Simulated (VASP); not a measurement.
## Fe2As: convergence with the precision settings and smearing

How sensitive are energy, pressure and forces of Fe2As to the precision settings and smearing? The series runs use LDA. The precision settings tried: PREC = Low; PREC = Medium; PREC = Normal; PREC = Single; PREC = Accurate; LREAL = Auto; ADDGRID = .TRUE.; LASPH = .FALSE.. The smearing tried: ISMEAR = 0, SIGMA = 0.01; ISMEAR = 0, SIGMA = 0.05; ISMEAR = 0, SIGMA = 0.1; ISMEAR = 0, SIGMA = 0.2; ISMEAR = 0, SIGMA = 0.5; ISMEAR = 2, SIGMA = 0.01; ISMEAR = 2, SIGMA = 0.05; ISMEAR = 2, SIGMA = 0.1; ISMEAR = 2, SIGMA = 0.2; ISMEAR = 2, SIGMA = 0.5; ISMEAR = -5. The start is a cell from a database of measured crystal structures.

Calculated with VASP 6.6.1; LDA, spin-polarised from a ferromagnetic start; plane waves and PAW (Fe, As).

The database entry behind the starting cell is an old determination (1935), so it need not match the best structure at ambient conditions.

### Step 1. The starting structure

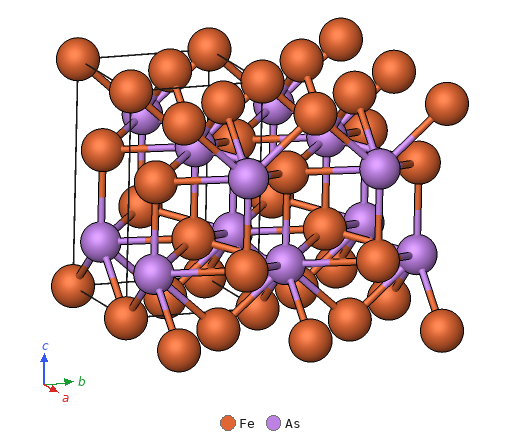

The cell as given, slightly off an axis (iron orange, arsenic purple). 2×2×1 cells are drawn. Some periodic images of atoms are drawn too.

### Step 2. Precision settings: PREC = Low

PREC sets the FFT grids, and LREAL, ADDGRID and LASPH trade speed for accuracy. LDA, the lowest rung, knows the local density alone.

Contents of INCAR:

```
SYSTEM = Fe2As
PREC = Low
ENCUT = 400
EDIFF = 1E-06
NELM = 100
ISMEAR = -1
SIGMA = 0.05
LREAL = .FALSE.
ALGO = Normal
GGA = CA
NBANDS = 37
ISPIN = 2
MAGMOM = 3 3 3 3 0 0
LASPH = .TRUE.
LMAXMIX = 4
LORBIT = 11
LWAVE = .FALSE.
LCHARG = .FALSE.
KPAR = 4
ISIF = 2
```

Contents of POSCAR:

```
Fe2As
1.0
    3.6270000000      0.0000000000      0.0000000000
    0.0000000000      3.6270000000      0.0000000000
    0.0000000000      0.0000000000      5.9730000000
Fe As
4 2
Direct
    0.0000000000      0.0000000000      0.0000000000
    0.5000000000      0.5000000000      0.0000000000
    0.0000000000      0.5000000000      0.3300000000
    0.5000000000      0.0000000000      0.6700000000
    0.0000000000      0.5000000000      0.7350000000
    0.5000000000      0.0000000000      0.2650000000
```

Contents of KPOINTS:

```
Automatic mesh
0
Gamma
7 7 5
0 0 0
```

PAW data sets: Fe and As (PBE family, release 64).

Started as:

```
$ mpirun -np 4 vasp_std
```

The program printed:

```text
[banner, memory and clock lines left out]
running    4 mpi-ranks, on    1 nodes
 distrk:  each k-point on    1 cores,    4 groups
 distr:  one band on    1 cores,    1 groups

 POSCAR found type information on POSCAR FeAs
 POSCAR found :  2 types and       6 ions
|                                                                             |
|               ----> ADVICE to this user running VASP <----                  |
|                                                                             |
|     You enforced a specific xc type in the INCAR file but a different       |
|     [... a line on the potential file left out ...]
|     I HOPE YOU KNOW WHAT YOU ARE DOING!                                     |
|                                                                             |

 LDA part: xc-table for (Slater(with rela. corr.)+CA(PZ))
 , standard interpolation
 POSCAR, INCAR and KPOINTS ok, starting setup
 FFT: planning ... GRIDC
 FFT: planning ... GRID_SOFT
 FFT: planning ... GRID
 WAVECAR not read
 entering main loop
       N       E                     dE             d eps       ncg     rms          rms(c)
DAV:   1     0.282607103869E+03    0.28261E+03   -0.14724E+04  4472   0.107E+03
DAV:   2    -0.314364041662E+02   -0.31404E+03   -0.29211E+03  4450   0.278E+02
DAV:   3    -0.523656890916E+02   -0.20929E+02   -0.19398E+02  5000   0.906E+01
DAV:   4    -0.529178824934E+02   -0.55219E+00   -0.54803E+00  5376   0.147E+01
DAV:   5    -0.529271583838E+02   -0.92759E-02   -0.92737E-02  5187   0.163E+00    0.256E+01
DAV:   6    -0.696414744847E+02   -0.16714E+02   -0.65126E+01  5778   0.119E+02    0.618E+01
DAV:   7    -0.522213695154E+02    0.17420E+02   -0.60002E+01  5252   0.103E+02    0.247E+01
DAV:   8    -0.486864513737E+02    0.35349E+01   -0.10371E+01  5875   0.583E+01    0.121E+01
DAV:   9    -0.485972227055E+02    0.89229E-01   -0.49339E+00  6002   0.257E+01    0.615E+00
DAV:  10    -0.484594726354E+02    0.13775E+00   -0.29608E-01  6023   0.859E+00    0.182E+00
DAV:  11    -0.484545475128E+02    0.49251E-02   -0.65752E-02  6152   0.237E+00    0.114E+00
DAV:  12    -0.484572062590E+02   -0.26587E-02   -0.13359E-02  5298   0.129E+00    0.764E-01
DAV:  13    -0.484559291573E+02    0.12771E-02   -0.18868E-03  6785   0.559E-01    0.330E-01
DAV:  14    -0.484555397079E+02    0.38945E-03   -0.81288E-04  7088   0.332E-01    0.862E-02
DAV:  15    -0.484555369796E+02    0.27283E-05   -0.18316E-04  5785   0.951E-02    0.808E-02
DAV:  16    -0.484555293390E+02    0.76406E-05   -0.25118E-05  6367   0.122E-01    0.170E-02
DAV:  17    -0.484555303517E+02   -0.10127E-05   -0.57277E-06  4516   0.164E-02    0.705E-03
DAV:  18    -0.484555305025E+02   -0.15083E-06   -0.26987E-07  2620   0.678E-03
   1 F= -.48455531E+02 E0= -.48426551E+02  d E =-.579596E-01  mag=     6.2250
```

The job ended after 13 s (4 MPI ranks of Intel Xeon 6975P-C (Granite Rapids), shared host; peak memory 0.7 GiB; 47 s of CPU time).

Lines that name or quote the potential files are left out of all logs, and their timing lines are given in words.

From OUTCAR (step 2):

```text
ion  position               nearest neighbor table
   1  0.000  0.000  0.000-   5 2.41   6 2.41   5 2.41   6 2.41   2 2.56   2 2.56   2 2.56   2 2.56
                             3 2.68   4 2.68   3 2.68   4 2.68
   2  0.500  0.500  0.000-   5 2.41   6 2.41   6 2.41   5 2.41   1 2.56   1 2.56   1 2.56   1 2.56
                             3 2.68   3 2.68   4 2.68   4 2.68
   3  0.000  0.500  0.330-   5 2.42   6 2.59   6 2.59   6 2.59   6 2.59   1 2.68   2 2.68   2 2.68
                             1 2.68
   4  0.500  0.000  0.670-   6 2.42   5 2.59   5 2.59   5 2.59   5 2.59   1 2.68   1 2.68   2 2.68
                             2 2.68
   5  0.000  0.500  0.735-   1 2.41   2 2.41   1 2.41   2 2.41   3 2.42   4 2.59   4 2.59   4 2.59
                             4 2.59
   6  0.500  0.000  0.265-   1 2.41   2 2.41   2 2.41   1 2.41   4 2.42   3 2.59   3 2.59   3 2.59
                             3 2.59

  LATTYP: Found a simple tetragonal cell.
 ALAT       =     3.6270000000
 C/A-ratio  =     1.6468155500

 Subroutine GETGRP returns: Found 16 space group operations
 (whereof  8 operations were pure point group operations)

The static configuration has the point symmetry D_2d.
 The point group associated with its full space group is D_4h.

 Found     30 irreducible k-points:

   k-points           NKPTS =     30   k-points in BZ     NKDIM =     30   number of bands    NBANDS=     37

   dimension x,y,z NGX =    18 NGY =   18 NGZ =   30
   dimension x,y,z NGXF=    20 NGYF=   20 NGZF=   36

   ENCUT  =  400.0 eV  29.40 Ry    5.42 a.u.   5.91  5.91  9.74*2*pi/ulx,y,z

   NELECT =      42.0000    total number of electrons

 k-points in reciprocal lattice and weights: Automatic mesh
   0.00000000  0.00000000  0.00000000       0.004
   0.14285714  0.00000000  0.00000000       0.016
   0.28571429  0.00000000  0.00000000       0.016
   0.42857143  0.00000000  0.00000000       0.016
   0.14285714  0.14285714  0.00000000       0.016
   0.28571429  0.14285714  0.00000000       0.033
   0.42857143  0.14285714  0.00000000       0.033
   0.28571429  0.28571429  0.00000000       0.016
   0.42857143  0.28571429  0.00000000       0.033
[...]
0.42857143  0.28571429  0.40000000       0.065
   0.42857143  0.42857143  0.40000000       0.033

 average (electrostatic) potential at core
       1 -41.9541       2 -41.9541       3 -42.0536       4 -42.0536       5 -48.0020
       6 -48.0020

 E-fermi :   6.5848

 spin component 1
 k-point     1 :       0.0000    0.0000    0.0000
  band No.  band energies     occupation
    ...
     20       5.5594      1.00000
     21       6.0471      0.99998
     22       6.0494      0.99998
     23       6.0494      0.99998
     24       6.2975      0.99681
     25       7.1517      0.00001
     26       8.1068      0.00000
     27       8.8683      0.00000
     28       8.8683      0.00000
     29       8.8754      0.00000
    ...

 k-point     2 :       0.1429    0.0000    0.0000
  band No.  band energies     occupation
    ...
     20       5.5752      1.00000
     21       5.8481      1.00000
     22       6.0566      0.99997
     23       6.0779      0.99996
     24       6.2065      0.99948
     25       7.1057      0.00003
     26       7.7204      0.00000
     27       8.4238      0.00000
     28       9.0842      0.00000
     29      10.2674      0.00000
    ...

 k-point     3 :       0.2857    0.0000    0.0000
  band No.  band energies     occupation
    ...
     20       5.5529      1.00000
     21       5.7396      1.00000
     22       5.9920      0.99999
     23       6.0590      0.99997
     24       6.1068      0.99993
     25       7.1764      0.00001
     26       7.6178      0.00000
     27       7.8846      0.00000
     28       9.5529      0.00000
     29      11.1885      0.00000
    ...

 k-point     4 :       0.4286    0.0000    0.0000
  band No.  band energies     occupation
    ...
     20       5.4113      1.00000
     21       5.5307      1.00000
     22       5.6816      1.00000
     23       6.2169      0.99936
     24       6.2222      0.99929
     25       6.9905      0.00030
     26       7.1775      0.00001
     27       8.7739      0.00000
     28       9.6419      0.00000
     29      11.3904      0.00000
    ...

 k-point     5 :       0.1429    0.1429    0.0000
  band No.  band energies     occupation
    ...
     20       5.6696      1.00000
     21       5.8106      1.00000
     22       5.8216      1.00000
     23       5.9826      0.99999
     24       6.1326      0.99988
     25       7.0506      0.00009
     26       7.7054      0.00000
     27       8.2891      0.00000
     28       8.5231      0.00000
     29      11.4342      0.00000
    ...

 k-point     6 :       0.2857    0.1429    0.0000
  band No.  band energies     occupation
    ...
     20       5.6433      1.00000
     21       5.7723      1.00000
     22       5.8734      1.00000
     23       5.9526      1.00000
     24       6.0670      0.99997
     25       7.1940      0.00001
     26       7.2244      0.00000
     27       7.8928      0.00000
     28       8.3533      0.00000
     29      11.9816      0.00000
    ...

  Total       -7.4480572     -7.4480572     -9.6738408      0.0000000      0.0000000      0.0000000
  in kB     -151.8678903   -151.8678903   -197.2522169      0.0000000      0.0000000      0.0000000
  external PRESSURE =    -166.9959992 kB  Pullay stress =       0.0000000 kB

  energy-cutoff  :      400.00
  volume of cell :       78.58
      direct lattice vectors                 reciprocal lattice vectors
     3.627000000  0.000000000  0.000000000     0.275709953  0.000000000  0.000000000
     0.000000000  3.627000000  0.000000000     0.000000000  0.275709953  0.000000000
     0.000000000  0.000000000  5.973000000     0.000000000  0.000000000  0.167420057

 POSITION                                       TOTAL-FORCE (eV/Angst)
 -----------------------------------------------------------------------------------
      0.00000      0.00000      0.00000         0.000000      0.000000      0.000000
      1.81350      1.81350      0.00000         0.000000      0.000000      0.000000
      0.00000      1.81350      1.97109         0.000000      0.000000     -0.270589
      1.81350      0.00000      4.00191        -0.000000      0.000000      0.270589
      0.00000      1.81350      4.39015         0.000000      0.000000      0.174725
      1.81350      0.00000      1.58285         0.000000     -0.000000     -0.174725
 -----------------------------------------------------------------------------------
    total drift:                               -0.000000      0.000000      0.000000

  FREE ENERGIE OF THE ION-ELECTRON SYSTEM (eV)
  ---------------------------------------------------
  free  energy   TOTEN  =       -48.4555305025 eV

  energy  without entropy=      -48.3975708565  energy(sigma->0) =      -48.42655068

 total charge
# of ion       s       p       d       tot
------------------------------------------
    1        0.417   0.554   6.481   7.452
    2        0.417   0.554   6.481   7.452
    3        0.357   0.386   6.356   7.099
    4        0.357   0.386   6.356   7.099
    5        1.189   1.555   0.115   2.860
    6        1.189   1.555   0.115   2.860
--------------------------------------------------
tot          3.927   4.992  25.904  34.824

 magnetization (x)
# of ion       s       p       d       tot
------------------------------------------
    1       -0.002  -0.005   1.035   1.027
    2       -0.002  -0.005   1.035   1.027
    3        0.013   0.004   2.117   2.134
    4        0.013   0.004   2.117   2.134
    5        0.006  -0.056  -0.001  -0.051
    6        0.006  -0.056  -0.001  -0.051
--------------------------------------------------
tot          0.033  -0.114   6.301   6.220

[... 6 further parts left out ...]
```

The magnetic state follows from one typed start and may not be the lowest. Experiment finds antiferromagnetic order in this phase (below 353 K, arxiv:0805.0041), so this ferromagnetic run describes another state. The k-mesh is coarse for a metal. The PAW data sets were made with PBE, though LDA sets exist; this is a small mismatch.

Numbers from this step:

```
SCF cycles                                        : 18
electrons                                         : 42
bands                                             : 37
irreducible k-points                              : 30
symmetry operations                               : 16
free energy (TOTEN)                               : -48.46 eV
energy at zero smearing                           : -48.43 eV
Fermi energy                                      : 6.585 eV
pressure                                          : -16.70 GPa
moment of the cell, from the last line of the log : 6.225 μB
metallic                                          : yes
```

Spin moment in the PAW sphere by atom:

| atom | spin moment in the PAW sphere (μB) |
| --- | --- |
| Fe1 | 1.03 |
| Fe2 | 1.03 |
| Fe3 | 2.13 |
| Fe4 | 2.13 |
| As5 | -0.05 |
| As6 | -0.05 |

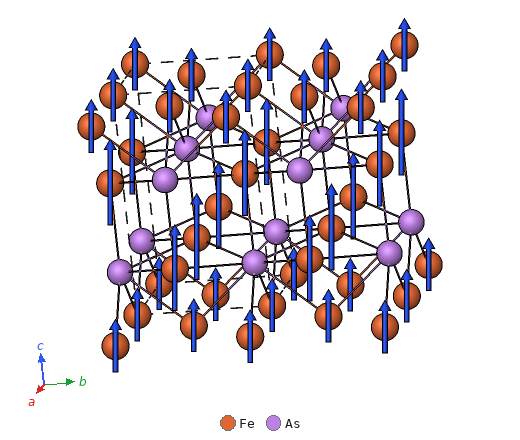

Spin moment in the PAW sphere as arrows, the longest 2.13 μB. Up and down stand for the sign. Arrows give size and sign along the axis of quantisation, drawn up and down the page. 2×2×1 cells are drawn. Some periodic images of atoms are drawn too.

The series starts at -8.0711 eV an atom and -16.70 GPa, after 18 cycles in 13 s.

### Step 3. Precision settings: PREC = Medium

INCAR, as its differences from that of step 2:

```diff
@@ -1,3 +1,3 @@
 SYSTEM = Fe2As
-PREC = Low
+PREC = Medium
 ENCUT = 400
```

POSCAR is that of step 2.

KPOINTS is that of step 2.

Started as:

```
$ mpirun -np 4 vasp_std
```

The program printed:

```text
[banner, memory and clock lines left out]
running    4 mpi-ranks, on    1 nodes
[...]
[... a notice as in an earlier step ...]

 LDA part: xc-table for (Slater(with rela. corr.)+CA(PZ))
 , standard interpolation
 POSCAR, INCAR and KPOINTS ok, starting setup
[...]
entering main loop
       N       E                     dE             d eps       ncg     rms          rms(c)
DAV:   1     0.282611570014E+03    0.28261E+03   -0.14724E+04  4472   0.107E+03
DAV:   2    -0.314322997155E+02   -0.31404E+03   -0.29211E+03  4450   0.278E+02
DAV:   3    -0.523616270319E+02   -0.20929E+02   -0.19398E+02  5000   0.906E+01
DAV:   4    -0.529138257988E+02   -0.55220E+00   -0.54804E+00  5376   0.147E+01
[...]
DAV:  16    -0.484504971629E+02    0.76275E-05   -0.25175E-05  6370   0.122E-01    0.170E-02
DAV:  17    -0.484504981684E+02   -0.10054E-05   -0.56941E-06  4516   0.163E-02    0.702E-03
DAV:  18    -0.484504983190E+02   -0.15057E-06   -0.26971E-07  2620   0.673E-03
   1 F= -.48450498E+02 E0= -.48421527E+02  d E =-.579427E-01  mag=     6.2252
```

The job ended after 13 s (4 MPI ranks; peak memory 0.74 GiB; 47 s of CPU time).

OUTCAR, selected parts (step 3):

```text
  Total       -7.5429282     -7.5429282     -9.6299400      0.0000000      0.0000000      0.0000000
  in kB     -153.8023362   -153.8023362   -196.3570671      0.0000000      0.0000000      0.0000000
  external PRESSURE =    -167.9872465 kB  Pullay stress =       0.0000000 kB

 POSITION                                       TOTAL-FORCE (eV/Angst)
 -----------------------------------------------------------------------------------
      0.00000      0.00000      0.00000        -0.000000      0.000000     -0.000000
      1.81350      1.81350      0.00000         0.000000      0.000000     -0.000000
      0.00000      1.81350      1.97109        -0.000000      0.000000     -0.277142
      1.81350      0.00000      4.00191        -0.000000      0.000000      0.277142
      0.00000      1.81350      4.39015        -0.000000      0.000000      0.175694
      1.81350      0.00000      1.58285         0.000000      0.000000     -0.175694
 -----------------------------------------------------------------------------------
    total drift:                                0.000000      0.000000      0.000000

  FREE ENERGIE OF THE ION-ELECTRON SYSTEM (eV)
  ---------------------------------------------------
  free  energy   TOTEN  =       -48.4504983190 eV

  energy  without entropy=      -48.3925555901  energy(sigma->0) =      -48.42152695

[... 3 parts as in an earlier step ...]

[... 1 further part left out ...]
[key lines of the parts left out:]
E-fermi :   6.5849
```

Against the first of the series the energy moves by +0.84 meV an atom and the pressure by -0.10 GPa, after 18 cycles in 13 s.

### Step 4. Precision settings: PREC = Normal

INCAR, as its differences from that of step 3:

```diff
@@ -1,3 +1,3 @@
 SYSTEM = Fe2As
-PREC = Medium
+PREC = Normal
 ENCUT = 400
```

POSCAR is that of step 3.

KPOINTS is that of step 3.

Started as:

```
$ mpirun -np 4 vasp_std
```

The program printed:

```text
[... set-up lines as in an earlier step ...]
 entering main loop
       N       E                     dE             d eps       ncg     rms          rms(c)
DAV:   1     0.282610933184E+03    0.28261E+03   -0.14724E+04  4472   0.107E+03
DAV:   2    -0.314328857533E+02   -0.31404E+03   -0.29211E+03  4450   0.278E+02
DAV:   3    -0.523622229033E+02   -0.20929E+02   -0.19398E+02  5000   0.906E+01
DAV:   4    -0.529144218617E+02   -0.55220E+00   -0.54804E+00  5376   0.147E+01
[...]
DAV:  16    -0.484511110691E+02    0.76194E-05   -0.25135E-05  6367   0.122E-01    0.170E-02
DAV:  17    -0.484511120782E+02   -0.10092E-05   -0.57191E-06  4516   0.164E-02    0.703E-03
DAV:  18    -0.484511122279E+02   -0.14972E-06   -0.27038E-07  2620   0.678E-03
   1 F= -.48451112E+02 E0= -.48422139E+02  d E =-.579470E-01  mag=     6.2252
```

Wall time 13 s (4 MPI ranks); peak memory 0.72 GiB; 48 s of CPU time.

Parts of OUTCAR (step 4):

```text
  Total       -7.5501693     -7.5501693     -9.6178805      0.0000000     -0.0000000      0.0000000
  in kB     -153.9499835   -153.9499835   -196.1111707      0.0000000     -0.0000000      0.0000000
  external PRESSURE =    -168.0037126 kB  Pullay stress =       0.0000000 kB

 POSITION                                       TOTAL-FORCE (eV/Angst)
 -----------------------------------------------------------------------------------
      0.00000      0.00000      0.00000         0.000000     -0.000000      0.000000
      1.81350      1.81350      0.00000        -0.000000     -0.000000      0.000000
      0.00000      1.81350      1.97109         0.000000      0.000000     -0.278119
      1.81350      0.00000      4.00191         0.000000     -0.000000      0.278119
      0.00000      1.81350      4.39015         0.000000     -0.000000      0.175155
      1.81350      0.00000      1.58285         0.000000     -0.000000     -0.175155
 -----------------------------------------------------------------------------------
    total drift:                                0.000000      0.000000      0.000000

  FREE ENERGIE OF THE ION-ELECTRON SYSTEM (eV)
  ---------------------------------------------------
  free  energy   TOTEN  =       -48.4511122279 eV

  energy  without entropy=      -48.3931652180  energy(sigma->0) =      -48.42213872

[... 3 parts as in an earlier step ...]

[... 1 further part left out ...]
[key lines of the parts left out:]
E-fermi :   6.5848
```

Against the first of the series the energy moves by +0.74 meV an atom and the pressure by -0.10 GPa, after 18 cycles in 13 s.

(Part 1 of 5 ends here.)

[Lines on the potential files, build, host, timing and source positions are cut from VASP's logs without a mark.]

[Logs are printed without paths, hosts, clocks, repeated set-up lines and the standing remarks that a program may print on its own settings, such as how far it seeks lower states.]

[Hosts, paths, dates, database ids (printed as entryN), source tags and the programs' standing remarks are cut or masked in the printed files.]

[A measured line is paired with the nearest computed mode of its activity, which favours agreement.]

[In band tables of VASP the shares of atoms and orbitals are scaled to a sum of 1 inside the atoms' spheres.]
